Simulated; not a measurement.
# The cluster B₅H₃: structure and electronic state

Aim: characterise the cluster B₅H₃ as a singlet: its structure, frontier levels and distribution of charge.

Computed with an electronic-structure code, Gaussian basis. Level: RKS PBE0-D4/def2-TZVP.

Plan: a search for the lowest solution at PBE0-D4/def2-SVP; a single point at PBE0-D4/def2-TZVP.

1 further run of the same task is left out (set aside as unsound or not needed).

**1. The geometry**

The singlet was relaxed beforehand with PBE-D4/def2-SVP. At that level it is the lowest of the isomers that a small search found.

8 atoms, charge 0, spin multiplicity 1.

Atoms are counted from 1 here; the program's logs count them from 0.

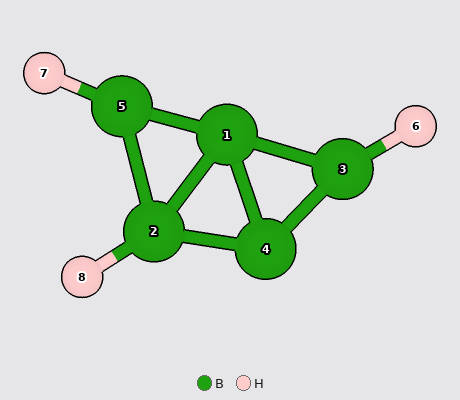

The geometry (boron green, hydrogen pink); atoms are numbered from 1 in the order of the file.

Coordinates:

| atom | x (Å) | y (Å) | z (Å) |
| --- | --- | --- | --- |
| B1 | -0.26226 | 0.50465 | -0.14195 |
| B2 | 0.36606 | -0.97364 | 0.45715 |
| B3 | 0.50678 | 0.94646 | -1.61222 |
| B4 | 0.95886 | -0.38882 | -0.91768 |
| B5 | -0.93123 | 0.07505 | 1.18767 |
| H6 | 0.38577 | 1.87776 | -2.36150 |
| H7 | -1.54010 | -0.11703 | 2.20352 |
| H8 | 0.51611 | -1.92442 | 1.18502 |

Bonds by kind at the end (by distance):

| bond | count | shortest (Å) | longest (Å) |
| --- | --- | --- | --- |
| B–B | 7 | 1.549 | 1.821 |
| B–H | 3 | 1.200 | 1.207 |

**2. Searching for the lowest solution, PBE0-D4/def2-SVP**

start.molden holds the orbitals of an earlier run on this state, given as this run's starting guess.

The input, in.yaml:

```yaml
crystal:
  periodic: [false, false, false]
  atoms:
    - {symbol: B, position_ang: [-0.262262, 0.504648, -0.141950]}
    - {symbol: B, position_ang: [0.366065, -0.973642, 0.457154]}
    - {symbol: B, position_ang: [0.506779, 0.946459, -1.612223]}
    - {symbol: B, position_ang: [0.958863, -0.388816, -0.917685]}
    - {symbol: B, position_ang: [-0.931228, 0.075051, 1.187669]}
    - {symbol: H, position_ang: [0.385773, 1.877755, -2.361503]}
    - {symbol: H, position_ang: [-1.540096, -0.117028, 2.203518]}
    - {symbol: H, position_ang: [0.516106, -1.924417, 1.185020]}
basis:
  gaussian: {orbitals: def2-SVP, initial_orbitals: start.molden}
hamiltonian: {xc: pbe0, dispersion: d4}
output: {orbitals: {seedname: orbitals}}
```

Started as:

```console
$ dft run in.yaml --threads 4 --pin off --events-out ev --progress --plain --max-ram 3916MiB
```

Log:

```text
Functional definition: PBE0
  name "PBE0"
  cite "Adamo & Barone, J. Chem. Phys. 110, 6158 (1999) doi:10.1063/1.478522"
  cite "Perdew, Burke & Ernzerhof, Phys. Rev. Lett. 77, 3865 (1996) doi:10.1103/PhysRevLett.77.3865"
  parent pbe
  parameter a = 0.25
  parameter kappa = 0.804
  parameter beta = 0.06672455060314922
  exchange = (1 - a)*pbe_x(kappa = kappa, mu = beta*pi^2/3) + a*exact_x
  correlation = pbe_c(beta = beta)
944 factors; their error is unknown
mean field evaluation 1: about -3309.8348 eV, gradient 1.0e2 eV
mean field evaluation 2: about -3349.2283 eV, gradient 7.6e1 eV
mean field evaluation 4: about -3414.5421 eV, gradient 3.1e1 eV
mean field evaluation 8: about -3419.1639 eV, gradient 8.8e-2 eV
mean field evaluation 16: about -3419.1761 eV, gradient 1.9e-1 eV
mean field -3419.16388372 eV, -125.6519551341 hartree, gradient 2.3e-5 eV, S^2 0.000000; 1 other end points of the search recorded, 0 dependent functions left out
reference -3419.16390911 eV, -125.6519560674 hartree; 14, 14 occupied and 71, 71 virtual orbitals, 944 factors
Total energy: -3419.29296367 eV, -125.6566987349 hartree
```

Run time: 1.1 s. Hardware: 4 threads of Intel Xeon at 2.70GHz, shared host.

From the report: HOMO -7.38 eV, LUMO -3.36 eV.

**3. Single point, PBE0-D4/def2-TZVP**

Edit in.yaml of step 2 so:

```diff
@@ -12,4 +12,5 @@
 basis:
-  gaussian: {orbitals: def2-SVP, initial_orbitals: start.molden}
+  gaussian: {orbitals: def2-TZVP, initial_orbitals: start.molden}
 hamiltonian: {xc: pbe0, dispersion: d4}
+scf: {omitted_lower_state_checks: [starts]}
 output: {orbitals: {seedname: orbitals}}
```

Same command.

Log:

```text
Functional definition: PBE0
  name "PBE0"
  cite "Adamo & Barone, J. Chem. Phys. 110, 6158 (1999) doi:10.1063/1.478522"
  cite "Perdew, Burke & Ernzerhof, Phys. Rev. Lett. 77, 3865 (1996) doi:10.1103/PhysRevLett.77.3865"
  parent pbe
  parameter a = 0.25
  parameter kappa = 0.804
  parameter beta = 0.06672455060314922
  exchange = (1 - a)*pbe_x(kappa = kappa, mu = beta*pi^2/3) + a*exact_x
  correlation = pbe_c(beta = beta)
these checks for a lower state are left out or cut short: starts
977 factors; their error is unknown
mean field evaluation 1: about -3420.9718 eV, gradient 7.1e1 eV
mean field evaluation 2: about -3422.7256 eV, gradient 1.4e0 eV
mean field evaluation 4: about -3422.7262 eV, gradient 3.1e-1 eV
mean field evaluation 8: about -3422.7264 eV, gradient 1.4e-5 eV
mean field -3422.72638350 eV, -125.7828745863 hartree, gradient 1.4e-5 eV, S^2 0.000000; 0 other end points of the search recorded, 0 dependent functions left out
reference -3422.72641877 eV, -125.7828758826 hartree; 14, 14 occupied and 159, 159 virtual orbitals, 977 factors
Total energy: -3422.85547333 eV, -125.7876185501 hartree
Checks for a lower state left out: starts
```

Run time: 1.4 s. Hardware: 4 threads of Intel Xeon at 2.70GHz, shared host.

From the report: HOMO -7.37 eV, LUMO -3.35 eV.

Mulliken charges, from this run's orbitals:

```
atom  value (e)
  B1      -0.31
  B2      -0.04
  B3       0.14
  B4      -0.16
  B5       0.08
  H6       0.09
  H7       0.09
  H8       0.10
```

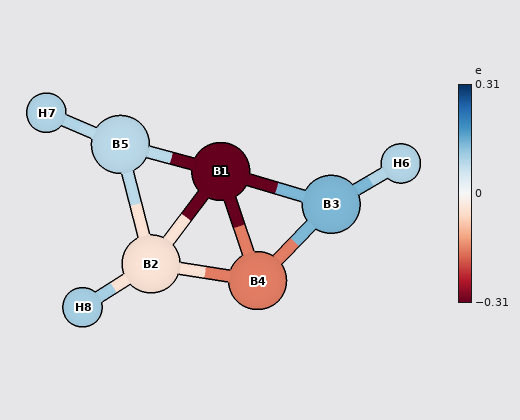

Mulliken charges, from this run's orbitals, as colours on the atoms.

Largest Mayer bond orders: B1–B5 1.31; B3–B4 1.25; B2–B4 1.15; B3–H6 0.96; B5–H7 0.94; B2–H8 0.88; B1–B3 0.82; B1–B4 0.78; B1–B2 0.73; B2–B5 0.66.

**4. Summary of results**

```
                       quantity                          value
                    point group                             Cs
 commonest bond, hydrogen aside  B–B, 7 of mean length 1.669 Å
HOMO, LUMO at PBE0-D4/def2-TZVP                -7.37, -3.35 eV
```

**Reading.** No usable vibrations, so a minimum isn't proven. Whether this spin is the lowest isn't tested here. The point group is read from a loosely relaxed geometry; soft torsions can leave it below the true symmetry.
